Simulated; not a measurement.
# CdF2: reading failed and doubtful runs

2 inputs were typed for CdF2. Each is run as it stands; the log then has to tell whether the result can be used.

The runs use an electronic-structure code, Gaussian basis; the settings change from run to run.

1 further run of the same task is left out (set aside as unsound or not needed). Runs told in other sessions of the task aren't counted.

## (1) The molecule

The structure was relaxed beforehand with PBE0-D4 in a triple-zeta def2 set. Cd takes a core potential in def2 sets; no spin-orbit term is included.

3 atoms, charge 0, spin multiplicity 1.

Atoms are counted from 1 here; the program's logs count them from 0.

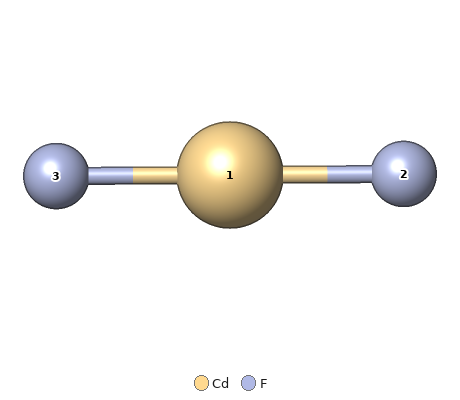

The geometry (cadmium orange, fluorine light blue); atoms are numbered from 1 in the order of the file.

As a file:

```mol
CdF2
  3D, bonds by distance, orders not assigned

  3  2  0  0  0  0  0  0  0  0999 V2000
   -0.0000   -0.0000   -0.0000 Cd  0  0
   -0.0174   -0.0216    1.9213 F   0  0
    0.0174    0.0216   -1.9213 F   0  0
  1  2  8  0
  1  3  8  0
M  END
```

## (2) Attempt 1

Input file in.yaml:

```yaml
crystal:
  periodic: [false, false, false]
  atoms:
    - {symbol: Cd, position_ang: [-0.000036, -0.000017, -0.000001]}
    - {symbol: F, position_ang: [-0.017398, -0.021570, 1.921304]}
    - {symbol: F, position_ang: [0.017434, 0.021597, -1.921303]}
basis:
  gaussian: {orbitals: "6-311G**", point_charges: [{charge: -1.00, position_ang: [4.022, -0.198, 0.107]}]}
hamiltonian: {xc: {name: RPBE}}
output: {forces: true}
```

Command:

```
dft run in.yaml --threads 4 --pin off --events-out ev --progress --plain --max-ram 3916MiB
```

The log of the run:

```text
Error: <dir> can't be read: No such file or directory (os error 2)
```

It took 0.05 s on 4 threads of Arm Neoverse V1, shared host.

What is wrong: Nothing was computed: the input was turned down at the start. Its message: «<dir> can't be read: No such file or directory (os error 2)» The basis set isn't in the library under that name. The cure: name a listed orbital basis.

## (3) Attempt 2

Input file in.yaml:

```yaml
crystal:
  periodic: [false, false, false]
  atoms:
    - {symbol: Cd, position_ang: [-0.000036, -0.000017, -0.000001]}
    - {symbol: F, position_ang: [-0.017398, -0.021570, 1.921304]}
    - {symbol: F, position_ang: [0.017434, 0.021597, -1.921303]}
basis:
  gaussian: {orbitals: def2-mTZVPP, final_grid: {core_spheres: 1, valence_spheres: 1, degree: 3}}
hamiltonian: {xc: {name: wB97M-V}}
scf: {lower_state_search: full}
output: {forces: true}
```

Same command.

The log of the run (excerpt; [...] marks lines left out):

```text
Functional definition: wB97M-V
  name "wB97M-V"
  cite "Mardirossian & Head-Gordon, J. Chem. Phys. 144, 214110 (2016) doi:10.1063/1.4952647"
  cite "Becke, J. Chem. Phys. 107, 8554 (1997) doi:10.1063/1.475007"
  cite "Vydrov & Van Voorhis, J. Chem. Phys. 133, 244103 (2010) doi:10.1063/1.3521275"
  # Of w^i u^j: cxij and so on, Table III.
[...]
  gx(w, u) = 1 - cx + cx01*u + cx10*w
  gss(w, u) = css00 + css04*u^4 + css10*w + css20*w^2 + css43*w^4*u^3
  gos(w, u) = cos00 + cos10*w + (cos20 + cos21*u)*w^2 + (cos60 + cos61*u)*w^6
[...]
      + integral(e_c_pw_mod_opposite_spin*gos(b97_w_opposite, b97_u_opposite)) + vv10(b, c)
684 factors; their error is unknown
180 factors; integrals over basis functions are off by at most 1.4e-5 eV
[...]
mean field -10019.48395806 eV, -368.2092440087 hartree, gradient 3.2e-5 eV, S^2 0.000000; 4 other end points of the search recorded, 0 dependent functions left out
[...]
reference -10019.48402747 eV, -368.2092465594 hartree; 19, 19 occupied and 62, 62 virtual orbitals, 684 factors
Total energy: -10019.48402747 eV, -368.2092465594 hartree
Atom 0 at    -0.000036    -0.000017    -0.000001 Å, force     0.010310     0.005824     0.000159 eV/Å
Atom 1 at    -0.017398    -0.021570     1.921304 Å, force     0.176155     0.221783   -20.001843 eV/Å
Atom 2 at     0.017434     0.021597    -1.921303 Å, force    -0.186465    -0.227607    20.001684 eV/Å
Dipole moment:    -0.000102    -0.000057    -0.000002 e Å
```

Wall time 11 s (4 threads of Arm Neoverse V1, shared host).

What is wrong: It ended without an error, which proves nothing about the input. The integration grid is far too coarse. Its energy carries the error of the grid. To mend it, drop final_grid and take the default grid.

## (4) How the tries ended

| attempt | level | ended | cause | time |
| --- | --- | --- | --- | --- |
| 1 | RPBE/6-311G** | refused | the basis set isn't in the library under that name | 0.05 s |
| 2 | wB97M-V/def2-mTZVPP | converged | the integration grid is far too coarse | 11 s |

1 refused, 1 converged. A refusal costs next to no computing time. The dangerous case is the input that converges on a wrong geometry, charge, spin, basis or grid: often only a look at the input shows it.
